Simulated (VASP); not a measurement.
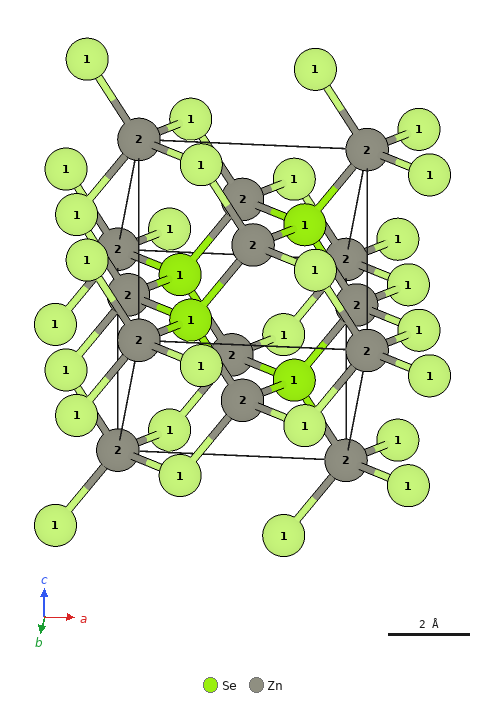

**Figure 1.** The input geometry (ball-and-stick view of the cell 4 times as large as that of the calculation, set on its symmetry axes, seen at an oblique angle; neighbours outside the cell are drawn fainter; atoms are numbered from 1 in the order of the input).

**Dielectric calculation, with input and output: ZnSe**

System: ZnSe (2 atoms in the cell).
Method: Kohn-Sham DFT of a periodic cell, LDA, VASP PAW LDA potentials, recommended, no spin polarisation (VASP 6.6.1).

The structure derives from an entry of the Crystallography Open Database. It belongs to a series of runs on one base structure; here: grid = ENCUT=250 k=10x10x10 EDIFF=1e-08 PREC=Accurate LREAL=False SIGMA=0.01.

## OSZICAR
```
N       E                     dE             d eps       ncg     rms          rms(c)
DAV:   1     0.569969873067E+02    0.56997E+02   -0.60127E+03  1230   0.901E+02
DAV:   2    -0.488294074313E+01   -0.61880E+02   -0.59976E+02  1422   0.198E+02
DAV:   3    -0.763078128301E+01   -0.27478E+01   -0.27420E+01  1382   0.452E+01
DAV:   4    -0.764680918413E+01   -0.16028E-01   -0.16027E-01  1382   0.369E+00
DAV:   5    -0.764688894142E+01   -0.79757E-04   -0.79756E-04  1422   0.239E-01    0.458E+00
DAV:   6    -0.735575736879E+01    0.29113E+00   -0.78095E-01  1660   0.278E+01    0.343E+00
DAV:   7    -0.733558983155E+01    0.20168E-01   -0.18061E-01  1307   0.368E+00    0.150E+00
DAV:   8    -0.733155978420E+01    0.40300E-02   -0.30310E-03  1437   0.523E-01    0.402E-01
DAV:   9    -0.733102900380E+01    0.53078E-03   -0.60665E-04  1462   0.387E-01    0.642E-02
DAV:  10    -0.733104142429E+01   -0.12420E-04   -0.10258E-04  1337   0.131E-01    0.168E-02
[... 97 further cycles ...]
RMM:   2    -0.947494595978E+00   -0.99684E-01   -0.17851E-02  7520   0.721E-01    0.145E+00
RMM:   3    -0.906442170440E+00    0.41052E-01   -0.32313E-02  7257   0.101E+00    0.777E-01
RMM:   4    -0.921892544619E+00   -0.15450E-01   -0.39135E-02  7564   0.105E+00    0.144E-01
RMM:   5    -0.929866871127E+00   -0.79743E-02   -0.13012E-03  7738   0.211E-01    0.211E-02
RMM:   6    -0.930626754023E+00   -0.75988E-03    0.13554E-06  7431   0.436E-02    0.129E-02
RMM:   7    -0.930881991660E+00   -0.25524E-03    0.62750E-06  7810   0.127E-02    0.187E-03
RMM:   8    -0.930905147210E+00   -0.23156E-04    0.25551E-06  7669   0.297E-03    0.827E-04
RMM:   9    -0.930902082201E+00    0.30650E-05    0.39041E-07  7985   0.869E-04    0.105E-04
RMM:  10    -0.930905482585E+00   -0.34004E-05   -0.32000E-08  5041   0.166E-04    0.395E-05
RMM:  11    -0.930906145581E+00   -0.66300E-06    0.34982E-08  4439   0.832E-05    0.795E-06
```

## Parts of OUTCAR
```
EDIFF = 1E-8
   ENCUT = 250
   GGA = CA
   ISIF = 2
   ISMEAR = 0
   LASPH = True
   LEPSILON = True
   LREAL = False
   NELM = 100
   PREC = Accurate

 Found     47 irreducible k-points:

 Following reciprocal coordinates:
            Coordinates               Weight
  0.000000  0.000000  0.000000      1.000000
  0.100000  0.000000  0.000000      8.000000
  0.200000  0.000000  0.000000      8.000000
  0.300000  0.000000  0.000000      8.000000
  0.400000  0.000000  0.000000      8.000000
  0.500000  0.000000  0.000000      4.000000
   k-points           NKPTS =     47   k-points in BZ     NKDIM =     47   number of bands    NBANDS=     13
   number of dos      NEDOS =    301   number of ions     NIONS =      2
   total plane-waves  NPLWV =  13824
   dimension x,y,z NGX =    24 NGY =   24 NGZ =   24
   dimension x,y,z NGXF=    48 NGYF=   48 NGZF=   48
   ions per type =               1   1
   NGX,Y,Z   is equivalent  to a cutoff of   9.96,  9.96,  9.96 a.u.
   NGXF,Y,Z  is equivalent  to a cutoff of  19.91, 19.91, 19.91 a.u.
 SYSTEM =  unknown system
   PREC   = accura    normal or accurate (medium, high low for compatibility)
   ISTART =      0    job   : 0-new  1-cont  2-samecut
   ICHARG =      2    charge: 1-file 2-atom 10-const
   ISPIN  =      1    spin polarized calculation?
   LNONCOLLINEAR =      F non collinear calculations
   LSORBIT =      F    spin-orbit coupling
   LASPH  =      T    aspherical Exc in radial PAW
   ENCUT  =  250.0 eV  18.37 Ry    4.29 a.u.   5.17  5.17  5.17*2*pi/ulx,y,z
   NELM   =    100;   NELMIN=  2; NELMDL= -5     # of ELM steps
   EDIFF  = 0.1E-07   stopping-criterion for ELM
   LREAL  =      F    real-space projection
   EDIFFG = 0.1E-06   stopping-criterion for IOM
   NSW    =      0    number of steps for IOM
   IBRION =     -1    ionic relax: 0-MD 1-quasi-New 2-CG
   NFREE  =      0    steps in history (QN), initial steepest desc. (CG)
   ISIF   =      2    stress and relaxation
   ISYM   =      2    0-nonsym 1-usesym 2-fastsym
   POTIM  = 0.5000    time-step for ionic-motion
   TEBEG  =    0.0;   TEEND  =   0.0 temperature during run
   PSTRESS=    0.0 pullay stress
   NELECT =      18.0000    total number of electrons
   NUPDOWN=      -1.0000    fix difference up-down
   EMIN   =  10.00;   EMAX   =-10.00  energy-range for DOS
   EFERMI =   0.00;   METHOD = LEGACY
   ISMEAR =     0;   SIGMA  =   0.01  broadening in eV -4-tet -1-fermi 0-gaus
   EFERMI_NEDOS =   21; number of points for ismear=-14 and -15
   IALGO  =     38    algorithm
   IMIX   =      4    mixing-type and parameters
     AMIX     =   0.40;   BMIX     =  1.00
     AMIX_MAG =   1.60;   BMIX_MAG =  1.00
  volume/ion in A,a.u.               =      22.76       153.57
  Fermi-wavevector in a.u.,A,eV,Ry     =   1.201673  2.270834 19.647073  1.444019
  Thomas-Fermi vector in A             =   2.337476
   LORBIT       =      0    0 simple, 1 ext, 2 COOP (PROOUT), +10 PAW based schemes
   GGA     = CA    functional components
   LHFCALC =     F    Hartree Fock is set to
   AEXX    =    0.0000 exact exchange contribution
   IVDW    =     0    specifies the selected vdW correction
   LEPSILON=     T    determine dielectric tensor
   LRPA    =     F    only Hartree local field effects (RPA)
 non-spin polarized calculation
 Gauss-broadening in eV      SIGMA  =   0.01
  energy-cutoff  :      250.00
  volume of cell :       45.51
 maximum number of plane-waves:       423
 NGX is ok and might be reduce to    24
   NGX = 11   NGY = 11   NGZ = 11

--------------------------------------- Ionic step        1  -------------------------------------------

 number of electron      17.9999993 magnetization

 E-fermi :   1.5787     XC(G=0):  -9.6985     alpha+bet : -7.3451

 val. band max:        1.5040270537   @ k =   0.0000   0.0000   0.0000
 cond. band min:       2.5730275527   @ k =   0.0000   0.0000   0.0000
 fundamental gap:      1.0690004990
 Fermi energy:         1.5786893735

 k-point     1 :       0.0000    0.0000    0.0000
  band No.  band energies     occupation
      1     -11.7838      2.00000
      2      -5.2261      2.00000
      3      -5.2261      2.00000
      4      -5.2261      2.00000
      5      -4.8752      2.00000
      6      -4.8752      2.00000
      7       1.5040      2.00000
      8       1.5040      2.00000
      9       1.5040      2.00000
     10       2.5730      0.00000
     11       7.2100      0.00000
     12       7.2100      0.00000
     13       7.2100      0.00000

 k-point     2 :       0.1000    0.0000    0.0000
  band No.  band energies     occupation
      1     -11.7183      2.00000
      2      -5.2197      2.00000
      3      -5.2148      2.00000
      4      -5.2148      2.00000
      5      -4.8746      2.00000
      6      -4.8746      2.00000
      7       0.4784      2.00000
      8       1.4029      2.00000
      9       1.4029      2.00000
     10       3.3922      0.00000
     11       7.1196      0.00000
     12       7.3820      0.00000
     13       7.3820      0.00000

 k-point     3 :       0.2000    0.0000    0.0000
  band No.  band energies     occupation
      1     -11.5381      2.00000
      2      -5.1935      2.00000
      3      -5.1908      2.00000
      4      -5.1908      2.00000
      5      -4.8721      2.00000
      6      -4.8721      2.00000
      7      -0.9377      2.00000
      8       1.1591      2.00000
      9       1.1591      2.00000
     10       4.0189      0.00000
     11       7.4490      0.00000
     12       7.7258      0.00000
     13       7.7258      0.00000

 k-point     4 :       0.3000    0.0000    0.0000
  band No.  band energies     occupation
      1     -11.2954      2.00000
      2      -5.1628      2.00000
      3      -5.1628      2.00000
      4      -5.1046      2.00000
      5      -4.8682      2.00000
      6      -4.8682      2.00000
      7      -2.2469      2.00000
      8       0.8946      2.00000
      9       0.8946      2.00000
     10       4.0547      0.00000
     11       7.8937      0.00000
     12       7.8937      0.00000
     13       8.5024      0.00000

 k-point     5 :       0.4000    0.0000    0.0000
  band No.  band energies     occupation
      1     -11.0789      2.00000
      2      -5.1480      2.00000
      3      -5.1480      2.00000
      4      -4.9060      2.00000
      5      -4.8625      2.00000
      6      -4.8625      2.00000
      7      -3.2889      2.00000
      8       0.6998      2.00000
      9       0.6998      2.00000
     10       3.9318      0.00000
     11       7.8437      0.00000
     12       7.8437      0.00000
     13       9.5469      0.00000

 k-point     6 :       0.5000    0.0000    0.0000
  band No.  band energies     occupation
      1     -10.9905      2.00000
      2      -5.1433      2.00000
      3      -5.1433      2.00000
      4      -4.8573      2.00000
      5      -4.8573      2.00000
      6      -4.7095      2.00000
      7      -3.7846      2.00000
      8       0.6292      2.00000
      9       0.6292      2.00000
     10       3.8758      0.00000
     11       7.7963      0.00000
     12       7.7963      0.00000
     13       9.8643      0.00000

 [... further k-points ...]

  FORCE on cell =-STRESS in cart. coord.  units (eV):
  Direction    XX          YY          ZZ          XY          YZ          ZX
  --------------------------------------------------------------------------------------
  -------------------------------------------------------------------------------------
  Total       -1.8091245     -1.8091245     -1.8091245     -0.0000000     -0.0000000     -0.0000000
  in kB      -63.6856317    -63.6856317    -63.6856317     -0.0000000     -0.0000000     -0.0000000
  external PRESSURE =     -63.6856317 kB  Pullay stress =       0.0000000 kB

 VOLUME and BASIS-vectors are now :
 -----------------------------------------------------------------------------
  energy-cutoff  :      250.00
  volume of cell :       45.51
      direct lattice vectors                 reciprocal lattice vectors
     0.000000000  2.833800000  2.833800000    -0.176441527  0.176441527  0.176441527
     2.833800000  0.000000000  2.833800000     0.176441527 -0.176441527  0.176441527
     2.833800000  2.833800000  0.000000000     0.176441527  0.176441527 -0.176441527

 POSITION                                       TOTAL-FORCE (eV/Angst)
 -----------------------------------------------------------------------------------
      4.25070      4.25070      4.25070        -0.000000     -0.000000     -0.000000
      0.00000      0.00000      0.00000         0.000000      0.000000      0.000000
 -----------------------------------------------------------------------------------
    total drift:                                0.000003      0.000003      0.000002

  FREE ENERGIE OF THE ION-ELECTRON SYSTEM (eV)
  ---------------------------------------------------
  free  energy   TOTEN  =        -7.3310406635 eV

  energy  without entropy=       -7.3310406635  energy(sigma->0) =       -7.33104066

 HEAD OF MICROSCOPIC STATIC DIELECTRIC TENSOR (INDEPENDENT PARTICLE, excluding Hartree and local field effects)
 ------------------------------------------------------
           8.540022     0.000000    -0.000000
          -0.000000     8.540022    -0.000000
           0.000000    -0.000000     8.540022
 ------------------------------------------------------

 Free energy of the ion-electron system (eV)
  ---------------------------------------------------
  ---------------------------------------------------
  free energy    TOTEN  =        -0.93090707 eV

  energy without entropy =       -0.93090707

------------------------ aborting loop because EDIFF is reached ----------------------------------------

--------------------------------------- Ionic step        2  -------------------------------------------

------------------------ aborting loop because EDIFF is reached ----------------------------------------

--------------------------------------- Ionic step        3  -------------------------------------------

 Free energy of the ion-electron system (eV)
  ---------------------------------------------------
  ---------------------------------------------------
  free energy    TOTEN  =        -0.93090615 eV

  energy without entropy =       -0.93090615

------------------------ aborting loop because EDIFF is reached ----------------------------------------

 PIEZOELECTRIC TENSOR FIELD DIRECTION 3  (e Angst)
 -----------------------------------------------------------------------------
    -0.00086  2.02762  0.00000           (  0.00000 -0.03186  0.00000)
     2.02762 -0.00086  0.00000           ( -0.03186  0.00000  0.00000)
     0.00000  0.00000 -0.00046           (  0.00000  0.00000 -0.00000)

 PIEZOELECTRIC TENSOR FIELD DIRECTION 3  (C/m^2)
 -----------------------------------------------------------------------------
    -0.00030  0.71377  0.00000
     0.71377 -0.00030  0.00000
     0.00000  0.00000 -0.00016

 MACROSCOPIC STATIC DIELECTRIC TENSOR (including local field effects in DFT)
 ------------------------------------------------------
           8.015970    -0.000000     0.000000
          -0.000000     8.015970     0.000000
          -0.000000    -0.000000     8.015970
 ------------------------------------------------------

 PIEZOELECTRIC TENSOR (including local field effects)  for field in x, y, z        (e  Angst)
          XX          YY          ZZ          XY          YZ          ZX
  --------------------------------------------------------------------------------
  x     0.00000    -0.00000     0.00000    -0.00000     2.03892     0.00000
  y     0.00000    -0.00000    -0.00000     0.00000    -0.00000     2.03892
  z    -0.00000     0.00000    -0.00000     2.03892     0.00000    -0.00000

 PIEZOELECTRIC TENSOR (including local field effects)  for field in x, y, z        (C/m^2)
          XX          YY          ZZ          XY          YZ          ZX
  --------------------------------------------------------------------------------
  x     0.00000    -0.00000     0.00000    -0.00000     0.71775     0.00000
  y     0.00000    -0.00000    -0.00000     0.00000    -0.00000     0.71775
  z    -0.00000     0.00000    -0.00000     0.71775     0.00000    -0.00000

 BORN EFFECTIVE CHARGES (including local field effects) (in |e|, cummulative output)
 ---------------------------------------------------------------------------------
 ion    1
    1    -2.07140     0.00000     0.00000
    2     0.00000    -2.07140     0.00000
    3     0.00000    -0.00000    -2.07140
 ion    2
    1     2.07140    -0.00000    -0.00000
    2    -0.00000     2.07140    -0.00000
    3    -0.00000     0.00000     2.07140
```

## CONTCAR
```
ZnSe
   1.00000000000000
     0.0000000000000000    2.8338000000000001    2.8338000000000001
     2.8338000000000001    0.0000000000000000    2.8338000000000001
     2.8338000000000001    2.8338000000000001    0.0000000000000000
  Se              Zn
     1     1
Direct
     0.7500000000000000    0.7500000000000000    0.7500000000000000
     0.0000000000000000    0.0000000000000000    0.0000000000000000

  0.00000000E+00  0.00000000E+00  0.00000000E+00
  0.00000000E+00  0.00000000E+00  0.00000000E+00
```

This output came from the following input.

## INCAR
```
ALGO = Normal ; EDIFF = 1E-8
ENCUT = 250 ; GGA = CA
ISIF = 2 ; ISMEAR = 0
LASPH = True ; LCHARG = False
LEPSILON = True ; LREAL = False
LWAVE = False ; NELM = 100
PREC = Accurate ; SIGMA = 0.01
```

## KPOINTS
```
k-points
0
Gamma
  10 10 10
```

## POSCAR
```
ZnSe
1.0
    0.0000000000      2.8338000000      2.8338000000
    2.8338000000      0.0000000000      2.8338000000
    2.8338000000      2.8338000000      0.0000000000
Se Zn
1 1
Direct
    0.7500000000      0.7500000000      0.7500000000
    0.0000000000      0.0000000000      0.0000000000
```

Run as:
```bash
cat potpaw_LDA.64/Se/POTCAR potpaw_LDA.64/Zn/POTCAR > POTCAR
mpirun -np 1 vasp_std > vasp.out
```

## Results in brief

- outcome: converged
- space group (tolerance 0.01 Å): F-43m (216)
- electrons treated: 18
- Fermi energy of the self-consistent step: 1.579 eV
- gap on the k-point mesh: 1.07 eV
- ε∞ (xx, yy, zz): 8.02, 8.02, 8.02
- hardware: 1 thread of Intel Xeon (Sapphire Rapids), 256 GiB of memory available, shared host
- wall time: 83 s
- peak memory: 0.2 GiB

Settings chosen away from the usual ones: grid = ENCUT=250 k=10x10x10 EDIFF=1e-08 PREC=Accurate LREAL=False SIGMA=0.01. The settings depart from the standard set-up of this series, which can bear on the numbers.
